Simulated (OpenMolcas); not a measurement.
# A workflow on SiN2H5OF (SMILES N[Si](N)(O)F), part 3 of 3

OpenMolcas 26.06.

### Step 6. An energy scan at MC-PDFT[tPBE](2,2)/ANO-R1 (sfX2C, RICD fitting) (run 5)

Contents of step5.inp:

```
>>> COPY $CurrDir/step2.RasOrb $Project.RasOrb
>>> ForEach K in (1, 2, 3, 4, 5, 6, 7, 8, 9)

&GATEWAY
  Coord=$CurrDir/point$K.xyz
  Basis=ANO-R1
  Group=NoSym
  RICD

&SEWARD

&RASSCF
  FileOrb=$Project.RasOrb
  Spin=1
  Nactel=2 0 0
  Inactive=24
  Ras2=2
  OrbListing=Nothing
  OrbAppear=Compact

&MCPDFT
  KSDFT=T:PBE
>>> EndDo
```

Run with:

```bash
export MOLCAS_MEM=1860
pymolcas step5.inp > step5.log
```

Output:

```text
--- Start Module: gateway ---

                                              &GATEWAY

                       available to each process: 1.9 GB of memory, 1 thread

++    Symmetry information:
      ---------------------

                    Character Table for C1

                             E
                    a        1  x, y, xy, Rz, z, xz, Ry, yz, Rx, I
--

++    Basis set information:
      ----------------------

      Basis set label: N.ANO-R...3S2P1D.

      Electronic valence basis set:
      ------------------
      Associated Effective Charge   7.000000 au
      Associated Actual Charge      7.000000 au
      Nuclear Model: Finite nucleus - Gaussian distribution
        Gaussian exponent, Xi/bohr**(-2):  6.28656E+08

      Shell  nPrim  nBasis  Cartesian Spherical Contaminant
         s      13       3        X
         p       8       2        X
         d       4       1                 X

      Basis set label: SI.ANO-R...4S3P1D.

      Electronic valence basis set:
      ------------------
      Associated Effective Charge  14.000000 au
      Associated Actual Charge     14.000000 au
      Nuclear Model: Finite nucleus - Gaussian distribution
        Gaussian exponent, Xi/bohr**(-2):  4.34677E+08

      Shell  nPrim  nBasis  Cartesian Spherical Contaminant
         s      16       4        X
         p      11       3        X
         d       7       1                 X

      Basis set label: N.ANO-R...3S2P1D.

      Electronic valence basis set:
      ------------------
      Associated Effective Charge   7.000000 au
      Associated Actual Charge      7.000000 au
      Nuclear Model: Finite nucleus - Gaussian distribution
        Gaussian exponent, Xi/bohr**(-2):  6.28656E+08

      Shell  nPrim  nBasis  Cartesian Spherical Contaminant
         s      13       3        X
         p       8       2        X
         d       4       1                 X

      Basis set label: O.ANO-R...3S2P1D.

      Electronic valence basis set:
      ------------------
      Associated Effective Charge   8.000000 au
      Associated Actual Charge      8.000000 au
      Nuclear Model: Finite nucleus - Gaussian distribution
        Gaussian exponent, Xi/bohr**(-2):  5.86314E+08

      Shell  nPrim  nBasis  Cartesian Spherical Contaminant
         s      13       3        X
         p       8       2        X
         d       4       1                 X

      Basis set label: F.ANO-R...3S2P1D.

      Electronic valence basis set:
      ------------------
      Associated Effective Charge   9.000000 au
      Associated Actual Charge      9.000000 au
      Nuclear Model: Finite nucleus - Gaussian distribution
        Gaussian exponent, Xi/bohr**(-2):  5.35469E+08

      Shell  nPrim  nBasis  Cartesian Spherical Contaminant
         s      13       3        X
         p       8       2        X
         d       4       1                 X

      Basis set label: H.ANO-R...2S1P.

      Electronic valence basis set:
      ------------------
      Associated Effective Charge   1.000000 au
      Associated Actual Charge      1.000000 au
      Nuclear Model: Finite nucleus - Gaussian distribution
        Gaussian exponent, Xi/bohr**(-2):  2.12482E+09

      Shell  nPrim  nBasis  Cartesian Spherical Contaminant
         s       7       2        X
         p       4       1        X
--

++    Molecular structure info:
      -------------------------

                    ************************************************
                    **** Cartesian Coordinates / bohr, angstrom ****
                    ************************************************

     Center  Label                x              y              z                     x              y              z
        1      N1              -0.957855       2.868842       0.019544             -0.506875       1.518126       0.010342
        2      SI2             -0.052298      -0.139224      -0.497297             -0.027675      -0.073674      -0.263158
        3      N3              -1.095616      -1.969801       1.914183             -0.579775      -1.042374       1.012942
[... 6 lines of this table left out ...]
       10      H10              3.737359      -1.232430      -2.025329              1.977725      -0.652174      -1.071758

                    ***************************************
                    *    InterNuclear Distances / bohr    *
                    ***************************************

               1 N1            2 SI2           3 N3            4 O4            5 F5            6 H6
    1 N1       0.000000
    2 SI2      3.183649        0.000000
    3 N3       5.198183        3.202305        0.000000
    4 O4       4.941484        3.094073        5.440985        0.000000
[... 5 lines of this table left out ...]
   10 H10      6.561019        4.229832        6.278624        1.809630        5.046606        8.134408

               7 H7            8 H8            9 H9           10 H10
    7 H7       0.000000
    8 H8       8.614422        0.000000
    9 H9       7.492622        3.159698        0.000000
   10 H10      6.862257        6.938252        7.221364        0.000000

                    *******************************************
                    *    InterNuclear Distances / angstrom    *
                    *******************************************

[... 159 lines left out ...]
      Convergence after 11 iterations
[... 12 lines left out ...]
      conf/sym  11     Coeff  Weight
[... 14 lines left out ...]
      RASSCF energy for state  1                   -576.16018900
[... 42 lines left out ...]
      Dipole Moment (debye):
[... 110 lines left out ...]
      Wave function energy weight                0.00
[... 291 lines left out ...]
      Nuclear repulsion energy =  266.08602402
[... 89 lines left out ...]
      printout of CI-coefficients larger than  0.05 for root  1
[... 9 lines left out ...]
      *                                                    Final results                                                     *
[... 19 lines left out ...]
::    RASSCF root number  1 Total energy:   -576.17260818
[... 84 lines left out ...]
      Spin density orbitals for root   1 are written to the SPDORB.1 file
[... 117 lines left out ...]
      Total MCPDFT energy for state   1                                  -577.67942021
[... 308 lines left out ...]
      Convergence after 12 iterations
[... 12 lines left out ...]
      conf/sym  11     Coeff  Weight
[... 14 lines left out ...]
      RASSCF energy for state  1                   -576.16640908
[... 42 lines left out ...]
      Dipole Moment (debye):
[... 110 lines left out ...]
      Wave function energy weight                0.00
[... 291 lines left out ...]
      Nuclear repulsion energy =  264.86710281
[... 89 lines left out ...]
      printout of CI-coefficients larger than  0.05 for root  1
[... 9 lines left out ...]
      *                                                    Final results                                                     *
[... 19 lines left out ...]
::    RASSCF root number  1 Total energy:   -576.14113944
[... 84 lines left out ...]
      Spin density orbitals for root   1 are written to the SPDORB.1 file
[... 117 lines left out ...]
      Total MCPDFT energy for state   1                                  -577.64795894
[... 308 lines left out ...]
      Convergence after 13 iterations
[... 12 lines left out ...]
      conf/sym  11     Coeff  Weight
[... 14 lines left out ...]
      RASSCF energy for state  1                   -576.09902534
[... 42 lines left out ...]
      Dipole Moment (debye):
[... 110 lines left out ...]
      Wave function energy weight                0.00
[... 290 lines left out ...]
      Nuclear repulsion energy =  263.32511519
[... 89 lines left out ...]
      printout of CI-coefficients larger than  0.05 for root  1
[... 9 lines left out ...]
      *                                                    Final results                                                     *
[... 19 lines left out ...]
::    RASSCF root number  1 Total energy:   -576.05235122
[... 84 lines left out ...]
      Spin density orbitals for root   1 are written to the SPDORB.1 file
[... 117 lines left out ...]
      Total MCPDFT energy for state   1                                  -577.55271053
[... 307 lines left out ...]
      Convergence after 16 iterations
[... 12 lines left out ...]
      conf/sym  11     Coeff  Weight
[... 14 lines left out ...]
      RASSCF energy for state  1                   -576.01492697
[... 42 lines left out ...]
      Dipole Moment (debye):
[... 109 lines left out ...]
      Wave function energy weight                0.00
[... 290 lines left out ...]
      Nuclear repulsion energy =  261.73758207
[... 89 lines left out ...]
      printout of CI-coefficients larger than  0.05 for root  1
[... 9 lines left out ...]
      *                                                    Final results                                                     *
[... 19 lines left out ...]
::    RASSCF root number  1 Total energy:   -575.99520789
[... 83 lines left out ...]
      Spin density orbitals for root   1 are written to the SPDORB.1 file
[... 117 lines left out ...]
      Total MCPDFT energy for state   1                                  -577.47595056
[... 307 lines left out ...]
      Convergence after 15 iterations
[... 12 lines left out ...]
      conf/sym  11     Coeff  Weight
[... 14 lines left out ...]
      RASSCF energy for state  1                   -575.99415497
[... 42 lines left out ...]
      Dipole Moment (debye):
[... 20 lines left out ...]
      LoProp Charges per center

                   N1       SI2      N3       O4       F5       H6       H7       H8       H9       H10
      Nuclear      7.0000  14.0000   7.0000   8.0000   9.0000   1.0000   1.0000   1.0000   1.0000   1.0000
      Electronic  -7.6371 -12.6201  -7.9680  -8.8000  -9.4825  -1.0053  -0.6397  -0.6423  -0.6431  -0.5618

      Total       -0.6371   1.3799  -0.9680  -0.8000  -0.4825  -0.0053   0.3603   0.3577   0.3569   0.4382
--

      Natural Bond Order analysis for root number:  1

++    Natural Bond Order analysis
      ---------------------------
      Based on LoProp computed density
      -------------------------------------------------------------------------------------
      Atom A       Atom B       Bond Order
      -------------------------------------------------------------------------------------
      NBO located      0.998 non-bonded electrons on atom N1
      NBO located      0.992 non-bonded electrons on atom SI2
      NBO located      1.000 non-bonded electrons on atom SI2
      NBO located      0.998 non-bonded electrons on atom SI2
      NBO located      0.998 non-bonded electrons on atom SI2
      NBO located      0.998 non-bonded electrons on atom SI2
      NBO located      0.996 non-bonded electrons on atom N3
      NBO located      0.999 non-bonded electrons on atom O4
      NBO located      1.000 non-bonded electrons on atom F5
      The remaining   19.011 electrons are to be considered as diffuse
--

--

      Average orbitals are written to the RASORB file
      Natural orbitals for root   1 are written to the RASORB.1 file
      Spin density orbitals for root   1 are written to the SPDORB.1 file

--- Stop Module: rasscf /rc=_RC_ALL_IS_WELL_ ---
--- Module rasscf spent 5 seconds ---

--- Start Module: mcpdft ---

                                              &MCPDFT

                       available to each process: 1.9 GB of memory, 1 thread

 ###############################################################################
 ###    WARNING: Deprecation warning: KSDF should be replaced                ###
 ###    with FUNC keyword                                                    ###
 ###############################################################################

++    Wave function specifications:
      -----------------------------

      Number of closed shell electrons          48
      Number of electrons in active shells       2
      Max number of holes in RAS1 space          0
      Max nr of electrons in RAS3 space          0
      Number of inactive orbitals               24
      Number of active orbitals                  2
      Number of secondary orbitals              73
      Spin quantum number                      0.0
      State symmetry                             1
      Number of CSFs                             3
      Number of RASSCF root(s) available         1
--

++    Orbital specifications:
      -----------------------

      Symmetry species                           1
                                                 a
      Frozen orbitals                            0
      Inactive orbitals                         24
      Active orbitals                            2
      RAS1 orbitals                              0
      RAS2 orbitals                              2
      RAS3 orbitals                              0
      Secondary orbitals                        73
      Deleted orbitals                           0
      Number of basis functions                 99
--

++    MCPDFT specifications:
      ----------------------

      Cholesky decomposition                     On
      Type of calculation                        MC-PDFT
      On-Top Functional                          T:PBE
      Exchange scaling factor                    1.00
      Correlation scaling factor                 1.00
      Wave function energy weight                0.00
--

      Numerical integration parameters
      --------------------------------
      Radial quadrature type:                         MHL
      Size of radial grid:                            75
      Lebedev angular grid:                           29
      Angular grid pruned with the crowding factor:  3.00E+00
                                 and fading factor:  6.00E+00
      Screening threshold for integral computation:   1.00E-11
      Radial quadrature accuracy:                     1.00E-25
      Maximum batch size:                             128
      AO values are stored on disk

++    DFT functional specifications:
      ------------------------------
      Using Libxc version: 6.2.2
      Please cite the following reference:
      S. Lehtola, C. Steigemann, M. J.T. Oliveira, and M. A.L. Marques.,  SoftwareX 7, 1–5 (2018) doi:10.1016/j.softx.2017.11.002

      * Perdew, Burke & Ernzerhof
        - J. P. Perdew, K. Burke, and M. Ernzerhof.,  Phys. Rev. Lett. 77, 3865 (1996) doi:10.1103/PhysRevLett.77.3865
        - J. P. Perdew, K. Burke, and M. Ernzerhof.,  Phys. Rev. Lett. 78, 1396 (1997) doi:10.1103/PhysRevLett.78.1396
      * Perdew, Burke & Ernzerhof
        - J. P. Perdew, K. Burke, and M. Ernzerhof.,  Phys. Rev. Lett. 77, 3865 (1996) doi:10.1103/PhysRevLett.77.3865
        - J. P. Perdew, K. Burke, and M. Ernzerhof.,  Phys. Rev. Lett. 78, 1396 (1997) doi:10.1103/PhysRevLett.78.1396
--
   File JOBOLD not found -- use JOBIPH.
      The MO-coefficients are taken from the file:
      JOBIPH
 Reference MC-SCF energies taken from JOBIPH

++    MC-PDFT RESULTS, STATE 0001
      ---------------------------

      MCSCF reference energy                                             -575.99415497

      Integrated total density:                                                 50.000
      Integrated alpha density before functional transformation:                25.000
      Integrated  beta density before functional transformation:                25.000
      Integrated alpha density  after functional transformation:                25.981
      Integrated  beta density  after functional transformation:                24.019
      Integrated alpha tau     before functional transformation:                 0.000
      Integrated  beta tau     before functional transformation:                 0.000
      Integrated alpha tau      after functional transformation:                 0.000
      Integrated  beta tau      after functional transformation:                 0.000
      NOTE:
      Densities after transformation are intermediate quantities
      and should not be interpreted as real spin densities

      Exchange energy scaling factor                                          1.000000
      Correlation energy scaling factor                                       1.000000

      Integrated alpha exchange energy                                      -27.343166
      Integrated beta  exchange energy                                      -26.494566
      Integrated  correlation   energy                                       -1.715254

      Nuclear Repulsion energy                                            260.78443499
      CASSCF contribution energy                                         -521.91885676
      On-top energy                                                       -55.55298628

      Total MCPDFT energy for state   1                                  -577.47184304
--

::    MCPDFT root number  1 Total energy:   -577.47184304

--- Stop Module: mcpdft /rc=_RC_ALL_IS_WELL_ ---
--- Module mcpdft spent 2 seconds ---

>>> END FOREACH

.##################.
.# Happy landing! #.
.##################.

    Timing: Wall=114.46 User=104.79 System=8.03
```

Wall time 1.9 min (1 thread of AMD EPYC 7R43 (Zen 3), shared host); peak memory 0.087 GiB.

The scan, from its lowest point:

| H6–N1 (Å) | energy (kJ/mol) |
| --- | --- |
| 0.904 | 33.2 |
| 1.004 | 0.0 |
| 1.105 | 15.8 |
| 1.255 | 82.6 |
| 1.456 | 197.5 |
| 1.707 | 332.7 |
| 2.008 | 453.9 |
| 2.410 | 534.2 |
| 3.013 | 545.0 |

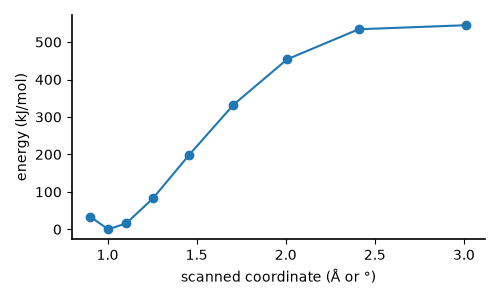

Energy along the scan.

### Step 7. What came out

This closing draws on all 3 parts.

```
                                                   quantity          value
                             run 1, HF/ANO-R0: total energy  -575.06586 Eh
                            run 1, HF/ANO-R0: dipole moment         0.69 D
                              run 1, HF/ANO-R0: HOMO energy      -11.22 eV
                              run 1, HF/ANO-R0: LUMO energy        5.13 eV
                            run 1, HF/ANO-R0: HOMO–LUMO gap       16.35 eV
                    run 2, CASSCF(2,2)/ANO-R1: total energy  -576.17261 Eh
  run 2, CASSCF(2,2)/ANO-R1: dipole moment (CASSCF density)         1.24 D
       run 3, CASPT2(2,2)/ANO-R1: lowest energy of the scan  -576.97915 Eh
    run 4, SC-NEVPT2(2,2)/ANO-R1: lowest energy of the scan  -576.97749 Eh
run 5, MC-PDFT[tPBE](2,2)/ANO-R1: lowest energy of the scan  -577.67942 Eh
```
